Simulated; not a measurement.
# SiH₃+ (triplet): PBE, BLYP, r2SCAN, PBE0, B3LYP, wB97M-V, B2PLYP over vertical gaps between states and displaced geometries, cc-pVDZ, part 2 of 3

Gaussian basis; cc-pVDZ, all electrons in the functionals, frozen cores in the correlation of double hybrids and RPA. The steps go on from the part before.

## Step 15: PBE0, charge 1, singlet

The input, in.yaml:

```yaml
crystal:
  periodic: [false, false, false]
  atoms:
    - {symbol: Si, position_ang: [0.000000, 0.067650, -0.078712]}
    - {symbol: H, position_ang: [0.000000, -1.225497, -0.823444]}
    - {symbol: H, position_ang: [0.439321, -0.329762, 1.508342]}
    - {symbol: H, position_ang: [-0.439321, -0.329762, 1.508342]}
basis:
  gaussian: {orbitals: cc-pVDZ}
total_charge: 1
magnetization: {spin_polarized: true, initial_magnetization: 0}
hamiltonian: {xc: {name: PBE0}}
output: {forces: true, orbitals: {seedname: orbitals}}
```

Launch:

```sh
$ dft run in.yaml --threads 1 --pin off --events-out ev --progress --plain --max-ram 2393MiB
```

Output:

```text
Functional definition: PBE0
  name "PBE0"
  cite "Adamo & Barone, J. Chem. Phys. 110, 6158 (1999) doi:10.1063/1.478522"
  cite "Perdew, Burke & Ernzerhof, Phys. Rev. Lett. 77, 3865 (1996) doi:10.1103/PhysRevLett.77.3865"
  parent pbe
  parameter a = 0.25
  parameter kappa = 0.804
  parameter beta = 0.06672455060314922
  exchange = (1 - a)*pbe_x(kappa = kappa, mu = beta*pi^2/3) + a*exact_x
  correlation = pbe_c(beta = beta)
315 factors; integrals over basis functions are off by at most 1.2e-3 eV
mean field evaluation 1: about -7910.0456 eV, gradient 5.8e0 eV
mean field evaluation 2: about -7910.3047 eV, gradient 1.6e0 eV
mean field evaluation 4: about -7910.3280 eV, gradient 6.2e-2 eV
mean field evaluation 8: about -7910.3256 eV, gradient 8.3e-4 eV
mean field evaluation 16: about -7910.4507 eV, gradient 2.9e-1 eV
mean field evaluation 32: about -7909.5411 eV, gradient 4.4e0 eV
mean field -7910.45743775 eV, -290.7039489368 hartree, gradient 1.4e-5 eV, S^2 0.517867; 3 other end points of the search recorded, 0 dependent functions left out
the calculation of the forces begins
reference -7910.45745834 eV, -290.7039496934 hartree; 8, 8 occupied and 25, 25 virtual orbitals, 315 factors
Total energy: -7910.45745834 eV, -290.7039496934 hartree
Atom 0 at     0.000000     0.067650    -0.078712 Å, force     0.000000     2.195992    -3.132379 eV/Å
Atom 1 at     0.000000    -1.225497    -0.823444 Å, force     0.000000    -0.786794     0.452902 eV/Å
Atom 2 at     0.439321    -0.329762     1.508342 Å, force    -1.617430    -0.704599     1.339739 eV/Å
Atom 3 at    -0.439321    -0.329762     1.508342 Å, force     1.617430    -0.704599     1.339739 eV/Å
Dipole moment:    -0.000000    -0.205358     0.411051 e Å
```

Wall time 1.3 s (1 thread of Arm Neoverse V2, shared host).

From the report: ⟨S²⟩ of the determinant 0.518 (pure singlet: 0.00). The determinant is far from a pure spin state, so its energy mixes those of several spin states (harmless only where they are near-degenerate, as at dissociation).

From charge 1, triplet: -26.1 kJ/mol.

The fields below are evaluated on a grid from the run's orbitals.

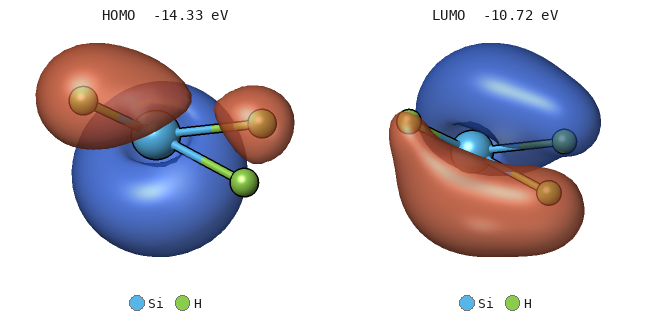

PBE0/cc-pVDZ orbitals (alpha spin) near the gap, drawn at the value that encloses 70 % of each; the two colours are the two signs.

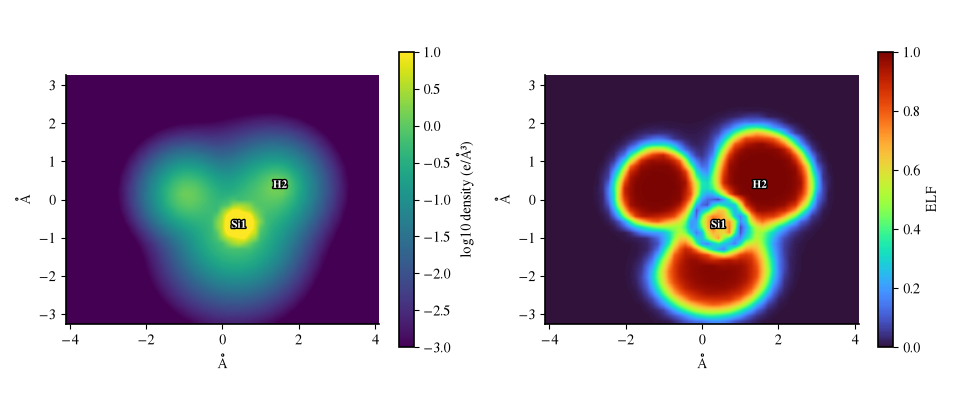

Density (left) and ELF (right) in a plane through or near 2 of the atoms.

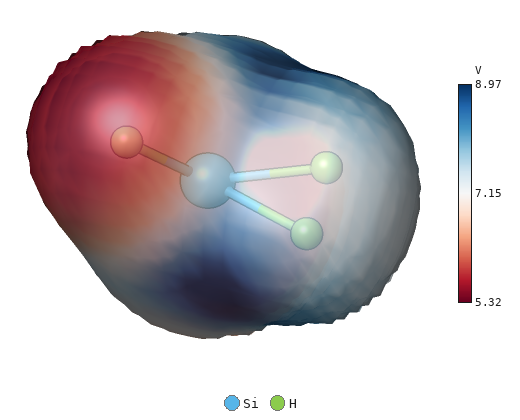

Electrostatic potential on the surface of density 0.002 e/bohr³; red is low, blue high. It runs from 5.32 V near Si1 to 8.97 V near H3.

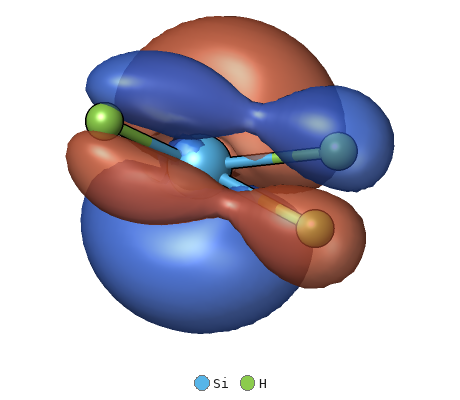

Spin density at ±0.02 e/Å³ (alpha excess blue, beta excess red).

## Step 16: PBE0, charge 1, quintet

Edit in.yaml of step 15 so:

```diff
@@ -10,4 +10,4 @@
 total_charge: 1
-magnetization: {spin_polarized: true, initial_magnetization: 0}
+magnetization: {spin_polarized: true, initial_magnetization: 4}
 hamiltonian: {xc: {name: PBE0}}
-output: {forces: true, orbitals: {seedname: orbitals}}
+output: {orbitals: {seedname: orbitals}}
```

Launched as before.

Output, shortened:

```text
Functional definition: PBE0
  name "PBE0"
  cite "Adamo & Barone, J. Chem. Phys. 110, 6158 (1999) doi:10.1063/1.478522"
  cite "Perdew, Burke & Ernzerhof, Phys. Rev. Lett. 77, 3865 (1996) doi:10.1103/PhysRevLett.77.3865"
  parent pbe
[...]
315 factors; integrals over basis functions are off by at most 1.2e-3 eV
[...]
mean field -7901.72405452 eV, -290.3830030227 hartree, gradient 2.0e-5 eV, S^2 6.001375; 0 other end points of the search recorded, 0 dependent functions left out
reference -7901.72407701 eV, -290.3830038492 hartree; 10, 6 occupied and 23, 27 virtual orbitals, 315 factors
Total energy: -7901.72407701 eV, -290.3830038492 hartree
```

Run time: 0.57 s. Hardware: 1 thread of Arm Neoverse V2, shared host.

From the report: ⟨S²⟩ of the determinant 6.001 (pure quintet: 6.00).

From charge 1, triplet: +816.6 kJ/mol.

## Step 17: PBE0, displaced geometry v1

The input, in.yaml:

```yaml
crystal:
  periodic: [false, false, false]
  atoms:
    - {symbol: Si, position_ang: [0.000303, 0.067411, -0.075832]}
    - {symbol: H, position_ang: [-0.000530, -1.241879, -0.831717]}
    - {symbol: H, position_ang: [0.486755, -0.286833, 1.457456]}
    - {symbol: H, position_ang: [-0.494664, -0.349648, 1.487258]}
basis:
  gaussian: {orbitals: cc-pVDZ}
total_charge: 1
magnetization: {spin_polarized: true, initial_magnetization: 2}
hamiltonian: {xc: {name: PBE0}}
output: {orbitals: {seedname: orbitals}}
```

Launched as before.

Output, shortened:

```text
Functional definition: PBE0
  name "PBE0"
  cite "Adamo & Barone, J. Chem. Phys. 110, 6158 (1999) doi:10.1063/1.478522"
  cite "Perdew, Burke & Ernzerhof, Phys. Rev. Lett. 77, 3865 (1996) doi:10.1103/PhysRevLett.77.3865"
  parent pbe
[...]
314 factors; integrals over basis functions are off by at most 1.3e-3 eV
[...]
mean field -7910.15048627 eV, -290.6926686778 hartree, gradient 7.0e-5 eV, S^2 2.002523; 0 other end points of the search recorded, 0 dependent functions left out
reference -7910.15050698 eV, -290.6926694388 hartree; 9, 7 occupied and 24, 26 virtual orbitals, 314 factors
Total energy: -7910.15050698 eV, -290.6926694388 hartree
```

It took 0.51 s on 1 thread of Arm Neoverse V2, shared host.

From the report: ⟨S²⟩ of the determinant 2.003 (pure triplet: 2.00).

From charge 1, triplet: +3.5 kJ/mol.

## Step 18: PBE0, displaced geometry v2

The input, in.yaml:

```yaml
crystal:
  periodic: [false, false, false]
  atoms:
    - {symbol: Si, position_ang: [0.008368, 0.070728, -0.079899]}
    - {symbol: H, position_ang: [-0.156506, -1.214045, -0.813037]}
    - {symbol: H, position_ang: [0.359435, -0.350734, 1.510569]}
    - {symbol: H, position_ang: [-0.436098, -0.406004, 1.528783]}
basis:
  gaussian: {orbitals: cc-pVDZ}
total_charge: 1
magnetization: {spin_polarized: true, initial_magnetization: 2}
hamiltonian: {xc: {name: PBE0}}
output: {forces: true, orbitals: {seedname: orbitals}}
```

Same command.

Output:

```text
Functional definition: PBE0
  name "PBE0"
  cite "Adamo & Barone, J. Chem. Phys. 110, 6158 (1999) doi:10.1063/1.478522"
  cite "Perdew, Burke & Ernzerhof, Phys. Rev. Lett. 77, 3865 (1996) doi:10.1103/PhysRevLett.77.3865"
  parent pbe
  parameter a = 0.25
  parameter kappa = 0.804
  parameter beta = 0.06672455060314922
  exchange = (1 - a)*pbe_x(kappa = kappa, mu = beta*pi^2/3) + a*exact_x
  correlation = pbe_c(beta = beta)
314 factors; integrals over basis functions are off by at most 1.2e-3 eV
mean field evaluation 1: about -7909.5296 eV, gradient 7.5e0 eV
mean field evaluation 2: about -7910.0023 eV, gradient 3.3e0 eV
mean field evaluation 4: about -7910.1139 eV, gradient 1.6e-1 eV
mean field evaluation 8: about -7910.1137 eV, gradient 4.7e-3 eV
mean field -7910.11368662 eV, -290.6913163157 hartree, gradient 4.9e-5 eV, S^2 2.002617; 0 other end points of the search recorded, 0 dependent functions left out
the calculation of the forces begins
reference -7910.11370855 eV, -290.6913171217 hartree; 9, 7 occupied and 24, 26 virtual orbitals, 314 factors
Total energy: -7910.11370855 eV, -290.6913171217 hartree
Atom 0 at     0.008368     0.070728    -0.079899 Å, force    -0.140111     0.352769    -0.301598 eV/Å
Atom 1 at    -0.156506    -1.214045    -0.813037 Å, force     0.039769    -0.246538    -0.168485 eV/Å
Atom 2 at     0.359435    -0.350734     1.510569 Å, force     1.611502    -0.122846     0.357076 eV/Å
Atom 3 at    -0.436098    -0.406004     1.528783 Å, force    -1.511159     0.016615     0.113007 eV/Å
Dipole moment:    -0.003861    -0.066975     0.249888 e Å
```

Run time: 0.6 s. Hardware: 1 thread of Arm Neoverse V2, shared host.

From the report: ⟨S²⟩ of the determinant 2.003 (pure triplet: 2.00).

From charge 1, triplet: +7.1 kJ/mol.

## Step 19: B3LYP, charge 1, triplet

The input, in.yaml:

```yaml
crystal:
  periodic: [false, false, false]
  atoms:
    - {symbol: Si, position_ang: [0.000000, 0.067650, -0.078712]}
    - {symbol: H, position_ang: [0.000000, -1.225497, -0.823444]}
    - {symbol: H, position_ang: [0.439321, -0.329762, 1.508342]}
    - {symbol: H, position_ang: [-0.439321, -0.329762, 1.508342]}
basis:
  gaussian: {orbitals: cc-pVDZ}
total_charge: 1
magnetization: {spin_polarized: true, initial_magnetization: 2}
hamiltonian: {xc: {name: B3LYP}}
```

Launched as before.

Output, shortened:

```text
Functional definition: B3LYP
  name "B3LYP"
  cite "Stephens, Devlin, Chabalowski & Frisch, J. Phys. Chem. 98, 11623 (1994) doi:10.1021/j100096a001"
  cite "Becke, Phys. Rev. A 38, 3098 (1988) doi:10.1103/PhysRevA.38.3098"
  cite "Lee, Yang & Parr, Phys. Rev. B 37, 785 (1988) doi:10.1103/PhysRevB.37.785"
  cite "Vosko, Wilk & Nusair, Can. J. Phys. 58, 1200 (1980) doi:10.1139/p80-159"
[...]
315 factors; integrals over basis functions are off by at most 1.2e-3 eV
[...]
mean field -7914.14194934 eV, -290.8393522401 hartree, gradient 4.5e-5 eV, S^2 2.002261; 0 other end points of the search recorded, 0 dependent functions left out
reference -7914.14212189 eV, -290.8393585813 hartree; 9, 7 occupied and 24, 26 virtual orbitals, 315 factors
Total energy: -7914.14212189 eV, -290.8393585813 hartree
```

Run time: 0.51 s. Hardware: 1 thread of Arm Neoverse V2, shared host.

From the report: ⟨S²⟩ of the determinant 2.002 (pure triplet: 2.00).

## Step 20: B3LYP, charge 1, singlet

Edit in.yaml of step 19 so:

```diff
@@ -10,3 +10,3 @@
 total_charge: 1
-magnetization: {spin_polarized: true, initial_magnetization: 2}
+magnetization: {spin_polarized: true, initial_magnetization: 0}
 hamiltonian: {xc: {name: B3LYP}}
```

The command is unchanged.

Output, shortened:

```text
Functional definition: B3LYP
  name "B3LYP"
  cite "Stephens, Devlin, Chabalowski & Frisch, J. Phys. Chem. 98, 11623 (1994) doi:10.1021/j100096a001"
  cite "Becke, Phys. Rev. A 38, 3098 (1988) doi:10.1103/PhysRevA.38.3098"
  cite "Lee, Yang & Parr, Phys. Rev. B 37, 785 (1988) doi:10.1103/PhysRevB.37.785"
  cite "Vosko, Wilk & Nusair, Can. J. Phys. 58, 1200 (1980) doi:10.1139/p80-159"
[...]
315 factors; integrals over basis functions are off by at most 1.2e-3 eV
[...]
mean field -7914.57365706 eV, -290.8552172061 hartree, gradient 8.0e-6 eV, S^2 0.396463; 5 other end points of the search recorded, 0 dependent functions left out
reference -7914.57383537 eV, -290.8552237592 hartree; 8, 8 occupied and 25, 25 virtual orbitals, 315 factors
Total energy: -7914.57383537 eV, -290.8552237592 hartree
```

Wall time 1.1 s (1 thread of Arm Neoverse V2, shared host).

From the report: ⟨S²⟩ of the determinant 0.396 (pure singlet: 0.00).

From charge 1, triplet: -41.7 kJ/mol.

## Step 21: B3LYP, charge 1, quintet

Edit in.yaml of step 20 so:

```diff
@@ -10,3 +10,3 @@
 total_charge: 1
-magnetization: {spin_polarized: true, initial_magnetization: 0}
+magnetization: {spin_polarized: true, initial_magnetization: 4}
 hamiltonian: {xc: {name: B3LYP}}
```

Same command.

Output, shortened:

```text
Functional definition: B3LYP
  name "B3LYP"
  cite "Stephens, Devlin, Chabalowski & Frisch, J. Phys. Chem. 98, 11623 (1994) doi:10.1021/j100096a001"
  cite "Becke, Phys. Rev. A 38, 3098 (1988) doi:10.1103/PhysRevA.38.3098"
  cite "Lee, Yang & Parr, Phys. Rev. B 37, 785 (1988) doi:10.1103/PhysRevB.37.785"
  cite "Vosko, Wilk & Nusair, Can. J. Phys. 58, 1200 (1980) doi:10.1139/p80-159"
[...]
315 factors; integrals over basis functions are off by at most 1.2e-3 eV
[...]
mean field -7905.38737167 eV, -290.5176274450 hartree, gradient 1.7e-5 eV, S^2 6.001381; 0 other end points of the search recorded, 0 dependent functions left out
reference -7905.38754916 eV, -290.5176339675 hartree; 10, 6 occupied and 23, 27 virtual orbitals, 315 factors
Total energy: -7905.38754916 eV, -290.5176339675 hartree
```

It took 0.57 s on 1 thread of Arm Neoverse V2, shared host.

From the report: ⟨S²⟩ of the determinant 6.001 (pure quintet: 6.00).

From charge 1, triplet: +844.7 kJ/mol.

## Step 22: B3LYP, displaced geometry v1

The input, in.yaml:

```yaml
crystal:
  periodic: [false, false, false]
  atoms:
    - {symbol: Si, position_ang: [0.000303, 0.067411, -0.075832]}
    - {symbol: H, position_ang: [-0.000530, -1.241879, -0.831717]}
    - {symbol: H, position_ang: [0.486755, -0.286833, 1.457456]}
    - {symbol: H, position_ang: [-0.494664, -0.349648, 1.487258]}
basis:
  gaussian: {orbitals: cc-pVDZ}
total_charge: 1
magnetization: {spin_polarized: true, initial_magnetization: 2}
hamiltonian: {xc: {name: B3LYP}}
```

The command is unchanged.

Output, shortened:

```text
Functional definition: B3LYP
  name "B3LYP"
  cite "Stephens, Devlin, Chabalowski & Frisch, J. Phys. Chem. 98, 11623 (1994) doi:10.1021/j100096a001"
  cite "Becke, Phys. Rev. A 38, 3098 (1988) doi:10.1103/PhysRevA.38.3098"
  cite "Lee, Yang & Parr, Phys. Rev. B 37, 785 (1988) doi:10.1103/PhysRevB.37.785"
  cite "Vosko, Wilk & Nusair, Can. J. Phys. 58, 1200 (1980) doi:10.1139/p80-159"
[...]
314 factors; integrals over basis functions are off by at most 1.3e-3 eV
[...]
mean field -7914.10084886 eV, -290.8378418254 hartree, gradient 8.3e-5 eV, S^2 2.002325; 0 other end points of the search recorded, 0 dependent functions left out
reference -7914.10101883 eV, -290.8378480716 hartree; 9, 7 occupied and 24, 26 virtual orbitals, 314 factors
Total energy: -7914.10101883 eV, -290.8378480716 hartree
```

Wall time 0.51 s (1 thread of Arm Neoverse V2, shared host).

From the report: ⟨S²⟩ of the determinant 2.002 (pure triplet: 2.00).

From charge 1, triplet: +4.0 kJ/mol.

## Step 23: B3LYP, displaced geometry v2

The input, in.yaml:

```yaml
crystal:
  periodic: [false, false, false]
  atoms:
    - {symbol: Si, position_ang: [0.008368, 0.070728, -0.079899]}
    - {symbol: H, position_ang: [-0.156506, -1.214045, -0.813037]}
    - {symbol: H, position_ang: [0.359435, -0.350734, 1.510569]}
    - {symbol: H, position_ang: [-0.436098, -0.406004, 1.528783]}
basis:
  gaussian: {orbitals: cc-pVDZ}
total_charge: 1
magnetization: {spin_polarized: true, initial_magnetization: 2}
hamiltonian: {xc: {name: B3LYP}}
```

The command is unchanged.

Output, shortened:

```text
Functional definition: B3LYP
  name "B3LYP"
  cite "Stephens, Devlin, Chabalowski & Frisch, J. Phys. Chem. 98, 11623 (1994) doi:10.1021/j100096a001"
  cite "Becke, Phys. Rev. A 38, 3098 (1988) doi:10.1103/PhysRevA.38.3098"
  cite "Lee, Yang & Parr, Phys. Rev. B 37, 785 (1988) doi:10.1103/PhysRevB.37.785"
  cite "Vosko, Wilk & Nusair, Can. J. Phys. 58, 1200 (1980) doi:10.1139/p80-159"
[...]
314 factors; integrals over basis functions are off by at most 1.2e-3 eV
[...]
mean field -7914.07735077 eV, -290.8369782866 hartree, gradient 5.3e-5 eV, S^2 2.002390; 0 other end points of the search recorded, 0 dependent functions left out
reference -7914.07752798 eV, -290.8369847989 hartree; 9, 7 occupied and 24, 26 virtual orbitals, 314 factors
Total energy: -7914.07752798 eV, -290.8369847989 hartree
```

Run time: 0.51 s. Hardware: 1 thread of Arm Neoverse V2, shared host.

From the report: ⟨S²⟩ of the determinant 2.002 (pure triplet: 2.00).

From charge 1, triplet: +6.2 kJ/mol.

## Step 24: wB97M-V, charge 1, triplet

The input, in.yaml:

```yaml
crystal:
  periodic: [false, false, false]
  atoms:
    - {symbol: Si, position_ang: [0.000000, 0.067650, -0.078712]}
    - {symbol: H, position_ang: [0.000000, -1.225497, -0.823444]}
    - {symbol: H, position_ang: [0.439321, -0.329762, 1.508342]}
    - {symbol: H, position_ang: [-0.439321, -0.329762, 1.508342]}
basis:
  gaussian: {orbitals: cc-pVDZ}
total_charge: 1
magnetization: {spin_polarized: true, initial_magnetization: 2}
hamiltonian: {xc: {name: wB97M-V}}
output: {forces: true, orbitals: {seedname: orbitals}}
```

Same command.

Output:

```text
Functional definition: wB97M-V
  name "wB97M-V"
  cite "Mardirossian & Head-Gordon, J. Chem. Phys. 144, 214110 (2016) doi:10.1063/1.4952647"
  cite "Becke, J. Chem. Phys. 107, 8554 (1997) doi:10.1063/1.475007"
  cite "Vydrov & Van Voorhis, J. Chem. Phys. 133, 244103 (2010) doi:10.1063/1.3521275"
  # Of w^i u^j: cxij and so on, Table III.
  parameter omega = 0.3/bohr
  parameter cx = 0.15
  parameter cx01 = 1.007
  parameter cx10 = 0.259
  parameter css00 = 0.443
  parameter css04 = -1.437
  parameter css10 = -4.535
  parameter css20 = -3.390
  parameter css43 = 4.278
  parameter cos00 = 1.000
  parameter cos10 = 1.358
  parameter cos20 = 2.924
  parameter cos21 = -8.812
  parameter cos60 = -1.390
  parameter cos61 = 9.142
  parameter b = 6.0
  parameter c = 0.01
  gx(w, u) = 1 - cx + cx01*u + cx10*w
  gss(w, u) = css00 + css04*u^4 + css10*w + css20*w^2 + css43*w^4*u^3
  gos(w, u) = cos00 + cos10*w + (cos20 + cos21*u)*w^2 + (cos60 + cos61*u)*w^6
  exchange = spin_sum(e_x_unif_sr(omega)*gx(b97_w, b97_u_x)) + cx*exact_x_sr(omega) + exact_x_lr(omega)
  correlation = spin_sum(e_c_pw_mod_same_spin*gss(b97_w, b97_u_same))
      + integral(e_c_pw_mod_opposite_spin*gos(b97_w_opposite, b97_u_opposite)) + vv10(b, c)
315 factors; integrals over basis functions are off by at most 1.2e-3 eV
123 factors; integrals over basis functions are off by at most 1.2e-5 eV
mean field evaluation 1: about -7912.1367 eV, gradient 5.7e0 eV
mean field evaluation 2: about -7912.4413 eV, gradient 1.4e0 eV
mean field evaluation 4: about -7912.4716 eV, gradient 1.6e-1 eV
mean field evaluation 8: about -7912.4762 eV, gradient 1.7e-2 eV
mean field -7912.47616691 eV, -290.7781358650 hartree, gradient 6.3e-5 eV, S^2 2.001473; 0 other end points of the search recorded, 0 dependent functions left out
the calculation of the forces begins
reference -7912.47619706 eV, -290.7781369731 hartree; 9, 7 occupied and 24, 26 virtual orbitals, 315 factors
Total energy: -7912.47619706 eV, -290.7781369731 hartree
Atom 0 at     0.000000     0.067650    -0.078712 Å, force    -0.000000     0.186380    -0.131401 eV/Å
Atom 1 at     0.000000    -1.225497    -0.823444 Å, force     0.000000    -0.129842    -0.066088 eV/Å
Atom 2 at     0.439321    -0.329762     1.508342 Å, force     0.275469    -0.028269     0.098745 eV/Å
Atom 3 at    -0.439321    -0.329762     1.508342 Å, force    -0.275469    -0.028269     0.098745 eV/Å
Dipole moment:     0.000000    -0.042747     0.230778 e Å
```

It took 2.4 s on 1 thread of Arm Neoverse V2, shared host.

From the report: ⟨S²⟩ of the determinant 2.001 (pure triplet: 2.00).

## Step 25: wB97M-V, charge 1, singlet

Edit in.yaml of step 24 so:

```diff
@@ -10,3 +10,3 @@
 total_charge: 1
-magnetization: {spin_polarized: true, initial_magnetization: 2}
+magnetization: {spin_polarized: true, initial_magnetization: 0}
 hamiltonian: {xc: {name: wB97M-V}}
```

Launched as before.

Output, shortened:

```text
Functional definition: wB97M-V
  name "wB97M-V"
  cite "Mardirossian & Head-Gordon, J. Chem. Phys. 144, 214110 (2016) doi:10.1063/1.4952647"
  cite "Becke, J. Chem. Phys. 107, 8554 (1997) doi:10.1063/1.475007"
  cite "Vydrov & Van Voorhis, J. Chem. Phys. 133, 244103 (2010) doi:10.1063/1.3521275"
  # Of w^i u^j: cxij and so on, Table III.
[...]
  gx(w, u) = 1 - cx + cx01*u + cx10*w
[...]
Total energy: -7913.01276421 eV, -290.7978554519 hartree
Atom 0 at     0.000000     0.067650    -0.078712 Å, force    -0.000000     2.974292    -4.508353 eV/Å
Atom 1 at     0.000000    -1.225497    -0.823444 Å, force     0.000000    -0.971438     0.740734 eV/Å
Atom 2 at     0.439321    -0.329762     1.508342 Å, force    -2.425138    -1.001427     1.883810 eV/Å
Atom 3 at    -0.439321    -0.329762     1.508342 Å, force     2.425138    -1.001427     1.883810 eV/Å
Dipole moment:    -0.000000    -0.248676     0.465888 e Å
```

It took 3.5 s on 1 thread of Arm Neoverse V2, shared host.

From the report: ⟨S²⟩ of the determinant 0.000 (pure singlet: 0.00).

From charge 1, triplet: -51.8 kJ/mol.

## Step 26: wB97M-V, charge 1, quintet

Edit in.yaml of step 25 so:

```diff
@@ -10,4 +10,4 @@
 total_charge: 1
-magnetization: {spin_polarized: true, initial_magnetization: 0}
+magnetization: {spin_polarized: true, initial_magnetization: 4}
 hamiltonian: {xc: {name: wB97M-V}}
-output: {forces: true, orbitals: {seedname: orbitals}}
+output: {orbitals: {seedname: orbitals}}
```

Same command.

Output, shortened:

```text
Functional definition: wB97M-V
  name "wB97M-V"
  cite "Mardirossian & Head-Gordon, J. Chem. Phys. 144, 214110 (2016) doi:10.1063/1.4952647"
  cite "Becke, J. Chem. Phys. 107, 8554 (1997) doi:10.1063/1.475007"
  cite "Vydrov & Van Voorhis, J. Chem. Phys. 133, 244103 (2010) doi:10.1063/1.3521275"
  # Of w^i u^j: cxij and so on, Table III.
[...]
  gx(w, u) = 1 - cx + cx01*u + cx10*w
[...]
315 factors; integrals over basis functions are off by at most 1.2e-3 eV
123 factors; integrals over basis functions are off by at most 1.2e-5 eV
[...]
mean field -7903.60293849 eV, -290.4520507349 hartree, gradient 3.7e-5 eV, S^2 6.001084; 0 other end points of the search recorded, 0 dependent functions left out
reference -7903.60296782 eV, -290.4520518130 hartree; 10, 6 occupied and 23, 27 virtual orbitals, 315 factors
Total energy: -7903.60296782 eV, -290.4520518130 hartree
```

It took 2.6 s on 1 thread of Arm Neoverse V2, shared host.

From the report: ⟨S²⟩ of the determinant 6.001 (pure quintet: 6.00).

From charge 1, triplet: +856.1 kJ/mol.

(Continued in part 3 of 3.)
